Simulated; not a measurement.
# MgF2 (P4_2/mnm): Mg_i (4-fold void), q = −1, part 2 of 3

Wanted: the geometry of Mg_i (4-fold void) at charge −1 in MgF2 (P4_2/mnm), and the states that it brings. We take a cell of 72 host atoms with 1 Mg put in.

Plane-wave PAW DFT, PBEsol and r2SCAN; relaxation and single points of a defect supercell at fixed charge in a uniform background.

So far: The starting structure; Relaxing the atoms, PBEsol.

## Step 2: Relaxing the atoms, PBEsol (continued)

Level of this step: plane-wave PAW DFT, PBEsol; relaxation of all atoms of a defect supercell at fixed charge in a uniform background; PAW set soft_1.

Relaxation path (22 of 35):

```
step  energy less that of the first step (eV)  largest force component (eV/Å)
   1                                   0.0000                          3.2756
   3                                  -2.9546                          0.3569
   4                                  -3.1680                          0.2206
   6                                  -3.3038                          0.2917
   7                                  -3.4038                          0.2447
   9                                  -3.5064                          0.1404
  11                                  -3.5233                          0.4414
  12                                  -3.5640                          0.1000
  14                                  -3.6103                          0.2906
  16                                  -3.7472                          0.1449
  17                                  -3.7402                          0.3609
  19                                  -3.7653                          0.0602
  20                                  -3.7665                          0.1474
  22                                  -3.7986                          0.0725
  24                                  -3.8302                          0.2801
  25                                  -3.8390                          0.2844
  27                                  -3.8611                          0.1725
  29                                  -3.8912                          0.0269
  30                                  -3.8922                          0.0300
  32                                  -3.8840                          0.2063
  33                                  -3.8935                          0.0144
  35                                  -3.8943                          0.0137
```

Relaxation steps 17, 27, 32 were tried and not accepted.

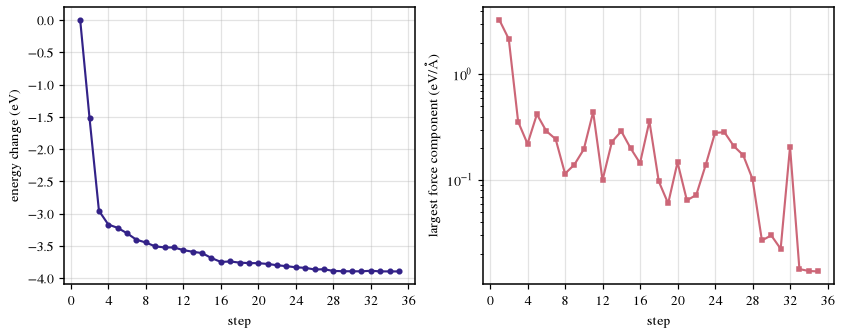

Energy and largest force along the relaxation.

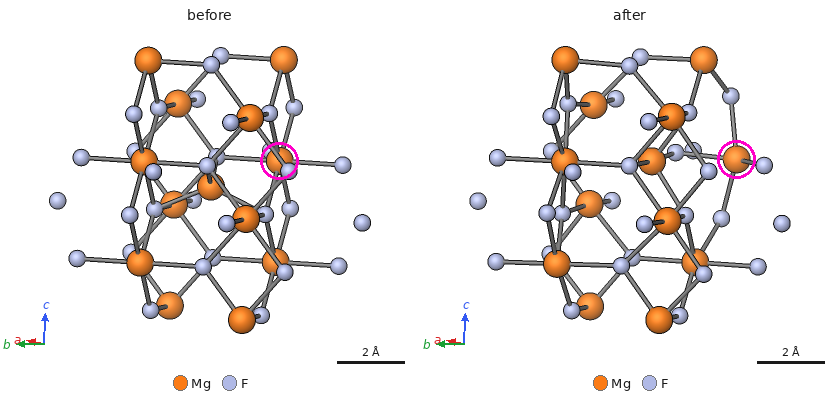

Before and after: the atoms that start within 5 Å of the centre. Mg8, which moves most, is ringed if it is among them. Bonds to atoms that aren't drawn are left out.

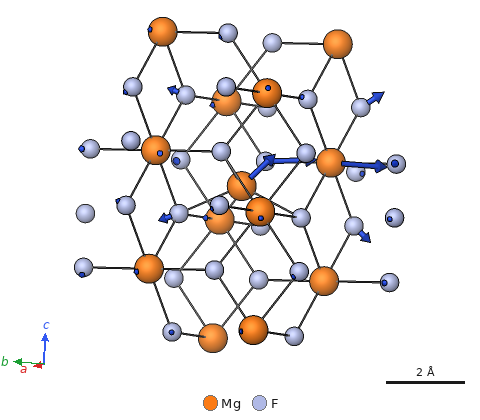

Displacements in the relaxation from the typed sites near the centre, scaled, the mean shift taken out; the longest in the cell stands for 1.42 Å. Bonds to atoms that aren't drawn are left out.

The atoms that moved most (Å, from the sites as typed, ahead of the random displacement, the mean shift of all atoms taken out):

```
atom      dx      dy      dz  length
 Mg8   0.275  -1.389   0.007   1.416
 F11  -0.087  -1.255   0.121   1.264
Mg73   0.110  -0.724   0.742   1.043
 F30  -0.162  -0.445   0.347   0.587
 F24  -0.092  -0.330  -0.306   0.459
  F6   0.169   0.350  -0.152   0.418
 F12   0.146   0.311   0.114   0.362
  F9   0.197   0.035  -0.022   0.201
```

The largest force component ends at 0.0137 eV/Å, within the tolerance of 0.02 eV/Å. The energy fell by 3.89 eV, counted from the randomly displaced start.

Neighbours of Mg73 at the end:

```csv
atom,distance (Å)
F11,1.889
F40,1.989
F46,1.995
F45,2.183
Mg1,2.822
Mg7,2.832
Mg26,2.981
Mg8,2.989
```

## Step 3: Levels and charges at this geometry

The relaxed structure is kept and the sampling changed to a 2×2×2 shifted mesh. This run also reports how far each state near the gap is spread, and the spin density at the nuclei.

The sampling is now a 2×2×2 shifted mesh.

qm1_M1.point/input.yaml reads:

```yaml
crystal:
  checkpoint: "../qm1_M1.relax.run"
  host: checkpoint
total_charge: -1
basis:
  ecutwfc: 420
  xc_grid: 2
hamiltonian:
  xc: pbesol
  pseudopotentials: { kind: paw, paw: { folder: soft_1 }, xc_functional: pbe }
kpoints:
  mp_grid: { grid: [2, 2, 2], shift: [0.5, 0.5, 0.5] }
magnetization:
  spin_polarized: true
  initial_magnetization: 1
  spin_locking: { lock_magnetization: hard }
scf:
  occupations: { method: fermi_dirac, width: 0.01 }
  max_iter: 60
output:
  forces: true
  eigenvalues: true
  charged_corrections:
    epsilon: [2.03, 2.03, 2.06]
    static_epsilon: [5.73, 5.73, 4.84]
    defect_position: [0.0, 0.25, 0.25]
  eigenstates: { localisation: true }
  populations: true
  efg: {}
checkpoint:
  read: "../qm1_M1.relax.run"
  write: "../qm1_M1.point.run"
  compress: false
  write_wavefunctions: false
  write_every: 100000
```

Command:

```
dft run input.yaml --threads 8 --pin off --max-ram 15073MiB --backend cpu --events-out ev --progress --plain --runs-dir out
```

Numbers of over 12 decimals in the logs are rounded to 6 here.

Output:

```text
[...]
crystal.checkpoint: the structure is that of <dir>, a `relax` run, at its step 35: its result, under pbesol at a charge of -1 e; 73 atoms read, 0 with a starting moment; crystal.structure_sha256 for this input is
[...]
Crystal: 73 atoms, lattice volume = 791.292 Å³
Basis set: ecut = 420 eV, 15483 PW (Γ), exchange–correlation on 128×128×128 points (8 copies of the dense FFT grid, shifted against one another)
Bands: 367, of which v1, the nominal top of the filled ones, is band 294 counted from 1 (293 counted from 0)
Symmetry: 1 space group operations
[...]
k-points: 4 of 8 (time reversal used)
[...]
Stability of the state it starts from, as read at its close in the collinear treatment: not read negative (Ritz values of 1 − χ₀K, real part plus size of imaginary part, from 1.0 to 1.5, by its mixing steps under no symmetry); [...]
Starting moments: Σ|m| = 1 μB on 73 of 73 sites; this step starts from the density that it was given
[...]
iter 1 solved again at ethr=3.91e-7 eV; its pass at ethr=3.10e-3 eV (dr2=2.30e-3 eV) is discarded
[...]
SCF iter   8: F=-86327.792879 eV  HF=-86327.792879 eV  |F-HF|=2.33e-10  |Δ(HF+E_count)|=   3.33e-9  Δρ=3.64e-7 (↑3.64e-7 ↓3.51e-7)  dr2=1.68e-9  dr2_m=3.22e-10  M=1.000 μB ∫|m|=1.016 μB  ethr=3.41e-12  ⟨swp⟩=3.0  Hψ=6488  notcnv=0
SCF 1 converged in 8 iterations: F = -86327.792879 eV  dr2 = 1.68e-9
[...]
SCF converged after 8 iterations
[...]
Magnetization: 1.0000 μB (294.0000 up, 293.0000 down)
Absolute magnetization: 1.0164 μB (∫|ρ↑−ρ↓|, with the PAW one-centre terms)
[...]
Per-site moments (μB) at R_I (Å): [(0.00354757, 0.828001), (0.00296012, 0.812855), (0.00173705, 0.812277), [... 70 left out ...]
Free energy (F): -86327.792879 eV
[...]
Internal energy: -86327.792879 eV  (E = F + TS)
E sigma→0 (E₀):  -86327.792879 eV
Fermi energy:    10.046589 (↑ 10.391115, ↓ 9.110662) eV
[...]
--- Forces (eV/Å), atoms counted from 1 ---
  atom   1  Mg     0.02290658     0.00417132    -0.00024115
  atom   2  Mg     0.01040769    -0.00788358    -0.01801674
  [... 2 atoms left out ...]
  atom   5  F     -0.03141167    -0.01575603     0.00924809
  atom   6  F      0.02000671    -0.00608920    -0.00278469
  [... 4 atoms left out ...]
  atom  11  F     -0.03288656     0.00934468    -0.03276757
  [... 14 atoms left out ...]
  atom  26  Mg    -0.01797908    -0.01157307    -0.00550844
  [... 10 atoms left out ...]
  atom  37  Mg    -0.01177642     0.02048864     0.01600851
  [... 2 atoms left out ...]
  atom  40  F      0.02350647    -0.00798265    -0.00990182
  [... 4 atoms left out ...]
  atom  45  F     -0.02294906    -0.02119897    -0.01543730
  atom  46  F     -0.00964667    -0.01524657    -0.01043952
  [... 26 atoms left out ...]
  atom  73  Mg     0.00603049     0.01841486     0.03190024
  max |Σ_I F_I| component: 1.58e-5 eV/Å
--- PAW observables at the nuclei: V_zz in 10²¹ V/m², potentials from the cell's mean, atoms counted from 1 ---
  atom   1  Mg V_zz =    -1.184428   η = 0.5866   by run symmetry: allowed
            electrostatic potential = -1100.893315 V   contact ρ = 7792.530101 e/Å³   contact ρ_s (e/Å³): all electrons +0.153167, valence +0.154668
  [... 6 lines on atoms farther from the defect left out ...]
  atom   5  F  V_zz =    -5.016915   η = 0.4484   by run symmetry: allowed
[...]
atom   6  F  V_zz =    -4.383828   η = 0.3151   by run symmetry: allowed
[...]
atom  11  F  V_zz =    -2.980090   η = 0.9491   by run symmetry: allowed
[...]
atom  26  Mg V_zz =    -0.850863   η = 0.6954   by run symmetry: allowed
[...]
atom  37  Mg V_zz =    +0.904791   η = 0.3900   by run symmetry: allowed
[...]
atom  40  F  V_zz =    -4.628753   η = 0.5852   by run symmetry: allowed
[...]
atom  45  F  V_zz =    -2.540231   η = 0.5272   by run symmetry: allowed
[...]
atom  46  F  V_zz =    -4.581769   η = 0.6583   by run symmetry: allowed
[...]
atom  73  Mg V_zz =    +2.026849   η = 0.9561   by run symmetry: allowed
[...]
F Makov-Payne    = n/a  (the rows are of the electrons' constant alone; dft place-levels tells what screens the charge)
[...]
--- Band table (eV; the first three rows and the last of 8) ---
[...]
[... further k-points left out ...]
--- Löwdin populations: 73 sites ---
  site symbol       q [e]    m [muB]
     0     Mg      8.6143     0.0146
     1     Mg      8.3772     0.0275
  [... 2 atoms left out ...]
     4      F      7.7835     0.0026
     5      F      7.7844     0.0039
  [... 4 atoms left out ...]
    10      F      7.7910     0.0055
  [... 14 atoms left out ...]
    25     Mg      8.4753     0.0222
  [... 10 atoms left out ...]
    36     Mg      8.3862     0.0341
  [... 2 atoms left out ...]
    39      F      7.7873     0.0031
  [... 4 atoms left out ...]
    44      F      7.7746     0.0036
    45      F      7.7880     0.0030
  [... 26 atoms left out ...]
    72     Mg      8.9564     0.0140
  spilling = 0.004936 (of n_electrons = 587.000000)
```

Elapsed: 2.2 min, on 8 threads of Arm Neoverse V1, shared host; peak memory 9.2 GiB.

The column dr2 measures how far the density is from self-consistency, as an energy; F and HF (Harris–Foulkes) agree once it is small.

Under PBEsol at a 2×2×2 shifted mesh the largest force component on this structure is 0.04 eV/Å.

From eigenstates.tsv, first k-point; energies on the run's zero. The participation number counts the atoms that a state is spread over, of 73; bands count from 0.

```
spin  band  energy (eV)  occupation  participation  largest share on  share
down   287        2.209        1.00           21.2               F18   0.09
down   288        2.275        1.00            4.8               F11   0.34
down   289        2.293        1.00           19.5               F11   0.15
down   290        2.451        1.00           11.4               F23   0.15
down   291        2.923        1.00            2.8               F11   0.55
down   292        8.141        1.00            8.4              Mg73   0.26
down   293       10.094        0.00           66.8              Mg73   0.03
down   294       10.836        0.00           49.3               F45   0.05
down   295       10.945        0.00           43.8              Mg73   0.06
down   296       11.487        0.00           49.6               F40   0.05
down   297       11.771        0.00           36.7              Mg73   0.09
  up   288        2.266        1.00            4.8               F11   0.34
  up   289        2.285        1.00           19.9               F11   0.14
  up   290        2.443        1.00           11.5               F23   0.15
  up   291        2.914        1.00            2.9               F11   0.54
  up   292        8.038        1.00            8.3              Mg73   0.26
  up   293       10.014        1.00           66.4              Mg73   0.03
  up   294       10.767        0.00           49.4               F45   0.05
  up   295       10.886        0.00           43.9              Mg73   0.06
  up   296       11.410        0.00           49.6               F40   0.05
  up   297       11.704        0.00           36.7              Mg73   0.09
  up   298       11.934        0.00           53.8               F45   0.04
```

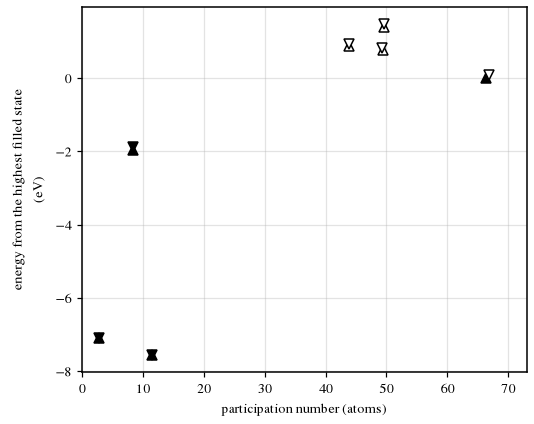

States next to the filling edge at the first k-point: energy against spread. Filled marks are occupied, open marks empty; triangles up and down are the spins.

Under PBEsol at the first k-point of a 2×2×2 shifted mesh, the highest filled state is spin up, spread over 66 of 73 atoms, and the lowest empty one, 0.08 eV above it, is spin down, spread over 67 of 73 atoms.

Löwdin populations of the atoms near the centre, and their excess over far atoms of the same element, which can also hold differences between inequivalent host sites (the log counts sites from 0):

| atom | distance from the centre (Å) | electrons | excess |
| --- | --- | --- | --- |
| Mg73 | 1.05 | 8.956 | 0.577 |
| F45 | 1.80 | 7.775 | -0.006 |
| F40 | 1.85 | 7.787 | 0.007 |
| F6 | 2.26 | 7.784 | 0.004 |
| Mg26 | 2.38 | 8.475 | 0.096 |
| Mg1 | 2.45 | 8.614 | 0.235 |
| Mg37 | 2.55 | 8.386 | 0.007 |
| F11 | 2.69 | 7.791 | 0.010 |

The atoms' spheres hold 0.21 of the 1 μB, none over 0.01 μB.

Isotropic hyperfine couplings from the contact spin densities (Fermi contact term with core polarisation, no dipolar part), the largest:

```csv
atom,isotope,distance from the centre (Å),contact spin density (e/Å³),A (MHz)
F63,19F,4.06,0.795,496.0
F58,19F,3.53,0.745,464.2
F64,19F,4.10,0.728,453.8
F65,19F,5.05,0.645,402.2
F70,19F,5.19,0.626,390.5
F59,19F,5.48,0.620,386.8
F71,19F,6.28,0.618,385.2
F29,19F,4.19,0.607,378.6
F57,19F,4.56,0.598,373.0
F69,19F,5.49,0.568,354.4
```

## Step 4: Single point, r2SCAN

r2SCAN on the same structure is run to see how far the result rests on the functional, though not on the errors that semilocal functionals share; the sampling changes too, to one point at (¼, ¼, ¼), so differences hold both changes. This run also reports how far each state near the gap is spread, and the spin density at the nuclei.

The sampling is now one point at (¼, ¼, ¼).

qm1_M1.r2scan/input.yaml reads:

```yaml
crystal:
  checkpoint: "../qm1_M1.relax.run"
  host: checkpoint
total_charge: -1
basis:
  ecutwfc: 500
  xc_grid: 2
hamiltonian:
  xc: r2scan
  pseudopotentials: { kind: paw, paw: { folder: soft_1 } }
kpoints:
  mp_grid: { grid: [1, 1, 1], shift: [0.25, 0.25, 0.25] }
magnetization:
  spin_polarized: true
  initial_magnetization: 1
  spin_locking: { lock_magnetization: hard }
scf:
  occupations: { method: fermi_dirac, width: 0.01 }
  max_iter: 60
output:
  forces: true
  eigenvalues: true
  charged_corrections:
    epsilon: [2.03, 2.03, 2.06]
    static_epsilon: [5.73, 5.73, 4.84]
    defect_position: [0.0, 0.25, 0.25]
  eigenstates: { localisation: true }
  populations: true
  efg: {}
checkpoint:
  write: "../qm1_M1.r2scan.run"
  compress: false
  write_wavefunctions: false
  write_every: 100000
```

Output:

```text
[...]
Warning: This run holds its total moment fixed (magnetization.spin_locking.lock_magnetization: hard) and mixes its density by anderson or broyden (scf.mixing.algorithm, typed or taken by auto). [...]
[...]
Crystal: 73 atoms, lattice volume = 791.292 Å³
Basis set: ecut = 500 eV, 20053 PW (Γ), exchange–correlation on 144×144×144 points (8 copies of the dense FFT grid, shifted against one another)
Bands: 367, of which v1, the nominal top of the filled ones, is band 294 counted from 1 (293 counted from 0)
Symmetry: 1 space group operations
[...]
k-points: 1
[...]
Starting moments: Σ|m| = 1 μB on 73 of 73 sites
[...]
atom  45  F  V_zz =    -2.544294   η = 0.4335   by run symmetry: allowed
[...]
atom  46  F  V_zz =    -4.570278   η = 0.6641   by run symmetry: allowed
[...]
atom  73  Mg V_zz =    -2.539968   η = 0.7845   by run symmetry: allowed
[...]
--- Band table (eV) ---
[...]
--- Löwdin populations: 73 sites ---
  site symbol       q [e]    m [muB]
     0     Mg      8.5788     0.0076
     1     Mg      8.3582     0.0379
  [... 2 atoms left out ...]
     4      F      7.8038     0.0027
     5      F      7.8043     0.0034
  [... 4 atoms left out ...]
    10      F      7.8131     0.0055
  [... 14 atoms left out ...]
    25     Mg      8.4312     0.0106
  [... 10 atoms left out ...]
    36     Mg      8.3608     0.0385
  [... 2 atoms left out ...]
    39      F      7.8078     0.0035
  [... 4 atoms left out ...]
    44      F      7.7957     0.0033
    45      F      7.8080     0.0029
  [... 26 atoms left out ...]
    72     Mg      8.9469     0.0115
  spilling = 0.004475 (of n_electrons = 587.000000)
[key lines of the parts left out:]
SCF converged after 16 iterations
Magnetization: 1.0000 μB (294.0000 up, 293.0000 down)
Free energy (F): -87148.985803 eV
Fermi energy:    10.560497 (↑ 10.915930, ↓ 9.448349) eV
```

It took 70 s on 8 threads; peak memory 3.9 GiB; 9 min of CPU time.

Under r2SCAN at one point at (¼, ¼, ¼) the largest force component on this structure is 0.17 eV/Å, so it isn't at rest in these settings.

Under r2SCAN at one point at (¼, ¼, ¼), the highest filled state is spin up, spread over 67 of 73 atoms, and the lowest empty one, 0.07 eV above it, is spin down, spread over 67 of 73 atoms.

The atoms' spheres hold 0.23 of the 1 μB, none over 0.01 μB.

Isotropic hyperfine couplings from the contact spin densities (Fermi contact term with core polarisation, no dipolar part), the largest:

| atom | isotope | distance from the centre (Å) | contact spin density (e/Å³) | A (MHz) |
| --- | --- | --- | --- | --- |
| F63 | 19F | 4.06 | 0.881 | 549.3 |
| F64 | 19F | 4.10 | 0.748 | 466.6 |
| F58 | 19F | 3.53 | 0.711 | 443.0 |
| F57 | 19F | 4.56 | 0.676 | 421.7 |
| F65 | 19F | 5.05 | 0.669 | 416.9 |

[end of part 2 of 3]

[Logs are printed without paths, hosts, clocks, repeated set-up lines and the standing remarks that a program may print on its own settings, such as how far it seeks lower states.]

[Hosts, paths, dates, database ids (printed as entryN), source tags and the programs' standing remarks are cut or masked in the printed files.]

[A defect's name tells the site on which it was built; relaxed atoms can leave that site.]

[For some hosts the program warned that the k-mesh of the response run may be too coarse for force constants and the static dielectric constant; such warnings are not shown here.]
